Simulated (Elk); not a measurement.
# How a distortion at fixed volume moves the moments of LiVS2

Wanted: the trend of the moments of LiVS2 with a distortion at fixed volume.

Main program and level: Elk 11.2.3 (patched build); PBEsol with U = 4.10 eV, J = 0.90 eV on V d; all-electron APW+lo, Dirac cores, scalar-relativistic bands.

## (1) Starting point

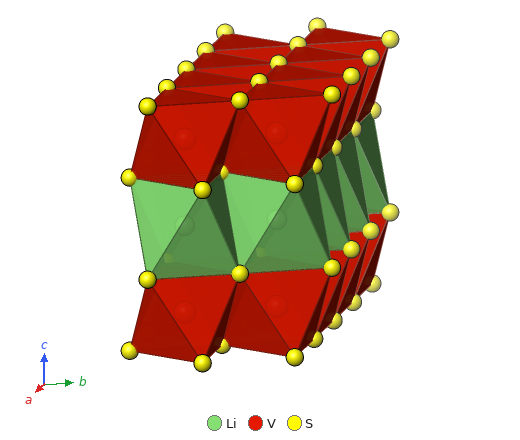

The starting structure, seen slightly off an axis (lithium green, vanadium red, sulfur yellow). 3×1×1 cells are drawn. Some periodic images of atoms are drawn too.

## (2) Factor 0.92, start ferro +

The series opens at one end, with each start in turn. A Hubbard term is added for the open shell, at a value in common use.

Lengths along c scale by the factor and those normal to it by its inverse root. Atoms keep their fractional places. The sphere radii are fixed at values that fit the tightest cell, so that all points share one basis rule.

Moments are seeded by fields in the spheres (the last three columns under atoms), set against the wanted direction and reduced each loop.

Contents of elk.in:

```
! muffin-tin radii typed in the species files (bohr): Li 1.7665, S 2.159, V 2.3553
tasks
  0

xctype
  22

rgkmax
  7.0

nempty
  14

swidth
  0.003

reducebf
  0.6

epsengy
  1e-05

maxscl
  100

lmaxi
  3

spinpol
  .true.

sppath
  './'

avec
  6.65978484443 0.00000000000 0.00000000000
  -3.32989242221 5.76754285898 0.00000000000
  0.00000000000 0.00000000000 10.67138169152

atoms
  3
  'Li.in'
  1
  0.0000000000 0.0000000000 0.5000000000   0.000000 0.000000 0.000000
  'V.in'
  1
  0.0000000000 0.0000000000 0.0000000000   0.000000 0.000000 -0.200000
  'S.in'
  2
  0.3333333333 0.6666666667 0.2350000000   0.000000 0.000000 0.000000
  0.6666666667 0.3333333333 0.7650000000   0.000000 0.000000 0.000000

ngridk
  6 6 6

dft+u
  1 1
  2 2 0.150672 0.033074
```

Command:

```
$ OMP_NUM_THREADS=4 elk
```

Numbers of over 12 decimals in the logs are rounded to 6 here.

The program printed:

```text
Warning(gndstate): forces or DFT+U at lmaxo under 8 : 6
  [figures from our tests cut]: type lmaxo 8 and lmaxapw 10

--- INFO.OUT ---
┌─────────────────────────┐
│ Elk code version 11.2.3 │
└─────────────────────────┘

All units are atomic (Hartree, Bohr, etc.)

┌─────────────────────────────────────────────────┐
│ Ground-state run starting from atomic densities │
└─────────────────────────────────────────────────┘

Lattice vectors :
   6.659784844       0.000000000       0.000000000
  -3.329892422       5.767542859       0.000000000
   0.000000000       0.000000000       10.67138169

Species : 1 (Li)
 parameters loaded from : Li.in
 name : lithium
 nuclear charge    :   -3.000000000
 electronic charge :    3.000000000
 atomic mass :    12652.66898
 muffin-tin radius :    1.766500000
 number of radial points in muffin-tin :    593
 inner part over the whole radius :   0.9866641740E-02
 number on inner part of muffin-tin    :    401
 approximate nuclear radius :   0.4000070961E-04
 number of mesh points to nuclear radius :    148
 atomic positions (lattice), magnetic fields (Cartesian) :
  1 :   0.00000000  0.00000000  0.00000000    0.00000000  0.00000000  0.00000000

Species : 2 (V)
 parameters loaded from : V.in
 name : vanadium
 nuclear charge    :   -23.00000000
 electronic charge :    23.00000000
 atomic mass :    92860.67382
 muffin-tin radius :    2.355300000
 number of radial points in muffin-tin :    993
 inner part over the whole radius :   0.9975594741E-02
 number on inner part of muffin-tin    :    699
 approximate nuclear radius :   0.6897515165E-04
 number of mesh points to nuclear radius :    327
 atomic positions (lattice), magnetic fields (Cartesian) :
  1 :   0.00000000  0.00000000  0.50000000    0.00000000  0.00000000 -0.20000000

Species : 3 (S)
 parameters loaded from : S.in
 name : sulphur
 nuclear charge    :   -16.00000000
 electronic charge :    16.00000000
 atomic mass :    58450.91931
 muffin-tin radius :    2.159000000
 number of radial points in muffin-tin :    793
 inner part over the whole radius :   0.9946863854E-02
 number on inner part of muffin-tin    :    554
 approximate nuclear radius :   0.6195814986E-04
 number of mesh points to nuclear radius :    251
 atomic positions (lattice), magnetic fields (Cartesian) :
  1 :   0.33333333 -0.33333333 -0.26500000    0.00000000  0.00000000  0.00000000
  2 :  -0.33333333  0.33333333  0.26500000    0.00000000  0.00000000  0.00000000

Total number of atoms per unit cell :    4
Total muffin-tin volume :    162.1300354
 ratio of muffin-tin to unit cell volume :   0.3955412616

Spin treatment :
 spin-polarised
 global magnetic field (Cartesian) :    0.000000000       0.000000000       0.000000000
 collinear magnetisation in z-direction

Number of Bravais lattice symmetries :   24
Number of crystal symmetries         :   12
Crystal has inversion symmetry
Real symmetric eigensolver will be used

k-point grid :      6     6     6
k-point offset :    0.000000000       0.000000000       0.000000000
k-point set is reduced with full crystal symmetry group
Total number of k-points :       34

Muffin-tin radius times maximum |G+k| :    7.000000000
 using average radius
Maximum |G+k| for APW functions       :    3.317614161
Maximum (1/2)|G+k|²                   :    5.503281862
Maximum |G| for potential and density :    12.00000000
Constant for pseudocharge density :    7
 order of it for each species :   14  14  14
 order of it for pair densities of each species (exact exchange by exxq0 0: 14) :    5  12  10
Radial integration step length :    1

G-vector grid sizes :     27    27    42
Number of G-vectors :    11927

Maximum angular momentum used for
 APW functions            :    8
 outer part of muffin-tin :    6
 inner part of muffin-tin :    3

Number of empty states         :     56
Total number of valence states :    142
Total number of core states    :     30

Third-order local-orbitals added for an l without core states : T
Total number of local-orbitals :     37

Exchange-correlation functional :     22     0     0
 PBEsol, Phys. Rev. Lett. 100, 136406 (2008)
 gradient requirement :    1
 generalised gradient approximation (GGA)

DFT+U calculation
 fully localised limit (FLL)
 see Phys. Rev. B 52, R5467 (1995)
 species : 2 (V), l = 2, U =   0.15067200, J =   0.03307400

Smearing type :    3
 Fermi-Dirac
Smearing width :   0.3000000000E-02
Effective electronic temperature (K) :    947.3250744

Mixing type :    3
 Broyden mixing, J. Phys. A: Math. Gen. 17, L317 (1984)

Kohn-Sham potential initialised from atomic data

┌──────────────────────────────┐
│ Self-consistent loop started │
└──────────────────────────────┘

┌─────────────────┐
│ Loop number : 1 │
└─────────────────┘

Energies :
 Fermi                       :     0.143697
 sum of occupied eigenvalues :     -1007.5161662064
 electron kinetic            :      1764.2419420540
 core electron kinetic       :      1648.2626230183
 Coulomb                     :     -3421.6876402296
 Coulomb potential           :     -2643.9507521192
 nuclear-nuclear             :     -269.04985326201
 electron-nuclear            :     -3668.1860643463
 Hartree                     :      515.54827737871
 Madelung                    :     -2099.7122641700
 xc potential                :     -127.74363226409
 xc effective B-field        :    -0.54960510178923E-01
 external B-field            :      0.000000
 exchange                    :     -93.454326708073
 correlation                 :     -2.726813
 DFT+U                       :     0.63122642814026E-01
 electron entropic           :    -0.30571220850472E-02
 total energy                :     -1753.5667726228
 (external B-field energy excluded from total)

Density of states at Fermi energy :    110.9617889
 (states/Hartree/unit cell)

Estimated indirect band gap :   0.2613397511E-03
 from k-point 6 to k-point 20
Estimated direct band gap   :   0.1497611740E-02
 at k-point 4

Charges :
 core                        :    30.00000000
 valence                     :    28.00000000
 interstitial                :    5.469120272
 muffin-tins (core leakage)
  species : 1 (Li)
   atom 1                    :    2.146176075     (   0.000000000    )
  species : 2 (V)
   atom 1                    :    21.18557938     ( -0.2210269390E-06)
  species : 3 (S)
   atom 1                    :    14.59956214     (  0.9470677827E-04)
   atom 2                    :    14.59956214     (  0.9470677827E-04)
 total in muffin-tins        :    52.53087973
 total calculated charge     :    57.99893734
 total charge                :    58.00000000
 error                       :   0.1062659112E-02

Moments :
 interstitial                :   0.2097079849
 muffin-tins
  species : 1 (Li)
   atom 1                    :   0.3107426063E-02
  species : 2 (V)
   atom 1                    :    1.607974412
  species : 3 (S)
   atom 1                    :  -0.1465532032E-01
   atom 2                    :  -0.1465532032E-01
 total in muffin-tins        :    1.581771197
 total moment                :    1.791479182

[... earlier loops left out ...]

┌──────────────────┐
│ Loop number : 30 │
└──────────────────┘

Energies :
 Fermi                       :     0.221836
 sum of occupied eigenvalues :     -1001.9995930047
 electron kinetic            :      1766.2094099566
 core electron kinetic       :      1648.1482346148
 Coulomb                     :     -3422.9765848554
 Coulomb potential           :     -2642.3062652022
 nuclear-nuclear             :     -269.04985326201
 electron-nuclear            :     -3672.4205892124
 Hartree                     :      518.49385761897
 Madelung                    :     -2101.8234522543
 xc potential                :     -125.81658248421
 xc effective B-field        :    -0.86155402981870E-01
 external B-field            :      0.000000
 exchange                    :     -93.617834630586
 correlation                 :     -2.726052
 DFT+U                       :     0.108845
 electron entropic           :    -0.13124731519012E-04
 total energy                :     -1753.0022294835
 (external B-field energy excluded from total)

Density of states at Fermi energy :   0.1864184067
 (states/Hartree/unit cell)

Estimated indirect band gap :   0.3260586644E-01
 from k-point 5 to k-point 34
Estimated direct band gap   :   0.4074588476E-01
 at k-point 1

Charges :
 core                        :    30.00000000
 valence                     :    28.00000000
 interstitial                :    5.423996544
 muffin-tins (core leakage)
  species : 1 (Li)
   atom 1                    :    2.147539868     (   0.000000000    )
  species : 2 (V)
   atom 1                    :    21.41652865     ( -0.2210323835E-06)
  species : 3 (S)
   atom 1                    :    14.50596747     (  0.9444374107E-04)
   atom 2                    :    14.50596747     (  0.9444374107E-04)
 total in muffin-tins        :    52.57600346
 total calculated charge     :    57.99899244
 total charge                :    58.00000000
 error                       :   0.1007556619E-02

Moments :
 interstitial                :   0.1930638804
 muffin-tins
  species : 1 (Li)
   atom 1                    :   0.2178876340E-02
  species : 2 (V)
   atom 1                    :    1.811522501
  species : 3 (S)
   atom 1                    :  -0.3318210860E-02
   atom 2                    :  -0.3318210860E-02
 total in muffin-tins        :    1.807064956
 total moment                :    2.000128836

┌──────────────────────────────┐
│ Self-consistent loop stopped │
└──────────────────────────────┘

Warning : forces or DFT+U at lmaxo under 8 : 6

Wrote STATE.OUT
```

Wall time 2.7 min (4 threads of Arm Neoverse V2, shared host); peak memory 0.31 GiB; 10 min of CPU time.

Spin moment in the muffin-tin sphere by atom:

```csv
atom,spin moment in the muffin-tin sphere (μB)
Li1,0.00
V2,1.81
S3,0.00
S4,0.00
```

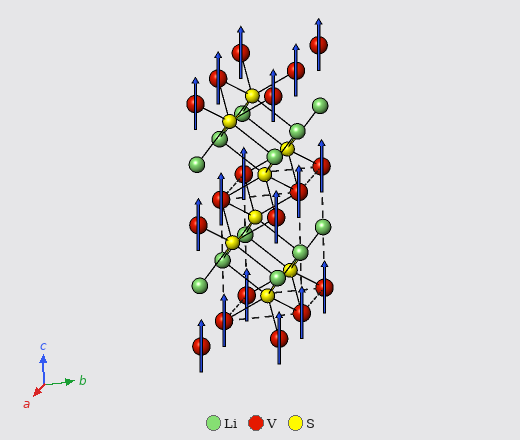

Spin moment in the muffin-tin sphere as arrows, the longest 1.81 μB. Up and down stand for the sign. Arrows give size and sign along the axis of quantisation, drawn up and down the page. Bonds to atoms that aren't drawn are left out. 2×1×2 cells are drawn. Some periodic images of atoms are drawn too.

This step gave:

- density of states at the Fermi level: 0.006851 states/eV/cell
- moment between the spheres: 0.1931 μB
- magnetization: 2.000 μB
- final state: ferromagnetic

After 30 cycles the largest moment stands at 1.81 μB.

## (3) Factor 0.92, start no spin polarisation

elk.in: that of step 2 with these lines changed.

```diff
@@ -16,5 +16,2 @@
 
-reducebf
-  0.6
-
 epsengy
@@ -27,5 +24,2 @@
   3
-
-spinpol
-  .true.
 
@@ -46,3 +40,3 @@
   1
-  0.0000000000 0.0000000000 0.0000000000   0.000000 0.000000 -0.200000
+  0.0000000000 0.0000000000 0.0000000000   0.000000 0.000000 0.000000
   'S.in'
```

Command:

```
$ OMP_NUM_THREADS=4 elk
```

The program printed:

```text
Warning(gndstate): forces or DFT+U at lmaxo under 8 : 6
  [figures from our tests cut]: type lmaxo 8 and lmaxapw 10

--- INFO.OUT ---
┌─────────────────────────┐
│ Elk code version 11.2.3 │
└─────────────────────────┘

All units are atomic (Hartree, Bohr, etc.)

┌─────────────────────────────────────────────────┐
│ Ground-state run starting from atomic densities │
└─────────────────────────────────────────────────┘

Lattice vectors :
   6.659784844       0.000000000       0.000000000
  -3.329892422       5.767542859       0.000000000
[...]
species : 2 (V)
   atom 1                    :    21.40712426     ( -0.2210350001E-06)
  species : 3 (S)
   atom 1                    :    14.46854072     (  0.9371109211E-04)
   atom 2                    :    14.46854072     (  0.9371109211E-04)
 total in muffin-tins        :    52.49200932
 total calculated charge     :    57.99900180
 total charge                :    58.00000000
 error                       :   0.9981998641E-03

┌──────────────────────────────┐
│ Self-consistent loop stopped │
└──────────────────────────────┘

Warning : forces or DFT+U at lmaxo under 8 : 6

Wrote STATE.OUT

[key lines of the parts left out:]
total energy                :     -1752.9549362062
```

The job ended after 74 s (4 threads; peak memory 0.3 GiB; 4.6 min of CPU time).

This step gave:

| Property | Result |
| --- | --- |
| density of states at the Fermi level | 2.905 states/eV/cell |
| final state | non-magnetic (no spin polarisation) |

It lies 1287 meV a seeded atom over the parallel start.

## (4) Factor 1.08, start ferro +

The other end of the series.

elk.in: that of step 3 with these lines changed.

```diff
@@ -16,2 +16,5 @@
 
+reducebf
+  0.6
+
 epsengy
@@ -25,2 +28,5 @@
 
+spinpol
+  .true.
+
 sppath
@@ -29,5 +35,5 @@
 avec
-  6.65978484443 0.00000000000 0.00000000000
-  -3.32989242221 5.76754285898 0.00000000000
-  0.00000000000 0.00000000000 10.67138169152
+  6.14670307895 0.00000000000 0.00000000000
+  -3.07335153947 5.32320101586 0.00000000000
+  0.00000000000 0.00000000000 12.52727415961
 
@@ -40,3 +46,3 @@
   1
-  0.0000000000 0.0000000000 0.0000000000   0.000000 0.000000 0.000000
+  0.0000000000 0.0000000000 0.0000000000   0.000000 0.000000 -0.200000
   'S.in'
```

Command:

```
$ OMP_NUM_THREADS=4 elk
```

The program printed:

```text
Warning(gndstate): forces or DFT+U at lmaxo under 8 : 6
  [figures from our tests cut]: type lmaxo 8 and lmaxapw 10

--- INFO.OUT ---
┌─────────────────────────┐
│ Elk code version 11.2.3 │
└─────────────────────────┘

All units are atomic (Hartree, Bohr, etc.)

┌─────────────────────────────────────────────────┐
│ Ground-state run starting from atomic densities │
└─────────────────────────────────────────────────┘

Lattice vectors :
   6.146703079       0.000000000       0.000000000
  -3.073351539       5.323201016       0.000000000
[...]
error                       :   0.7257031678E-03

Moments :
 interstitial                :   0.2322879088
 muffin-tins
  species : 1 (Li)
   atom 1                    :   0.2759988445E-02
  species : 2 (V)
   atom 1                    :    1.825342554
  species : 3 (S)
   atom 1                    :  -0.1115348721E-01
   atom 2                    :  -0.1115348721E-01
 total in muffin-tins        :    1.805795568
 total moment                :    2.038083477

┌──────────────────────────────┐
│ Self-consistent loop stopped │
└──────────────────────────────┘

Warning : forces or DFT+U at lmaxo under 8 : 6

Wrote STATE.OUT

[key lines of the parts left out:]
total energy                :     -1752.9871170844
```

It took 3.5 min on 4 threads; peak memory 0.33 GiB; 13 min of CPU time.

Numbers from this step:

* density of states at the Fermi level: 0.9624 states/eV/cell
* moment between the spheres: 0.2323 μB
* magnetization: 2.038 μB
* final state: ferromagnetic
* largest moment: 1.825 μB

After 41 cycles the largest moment stands at 1.83 μB.

(Part 1 of 2 ends here.)

[Logs and program files are shortened in this print: banners, set-up blocks, solver, clock and traceback lines can be left out without a mark of their own.]

[Logs are printed without paths, hosts, clocks, repeated set-up lines and the standing remarks that a program may print on its own settings, such as how far it seeks lower states.]

[Hosts, paths, dates, database ids (printed as entryN), source tags and the programs' standing remarks are cut or masked in the printed files.]

[Where a cell is said to come from a database of computed structures, the database is the Materials Project.]
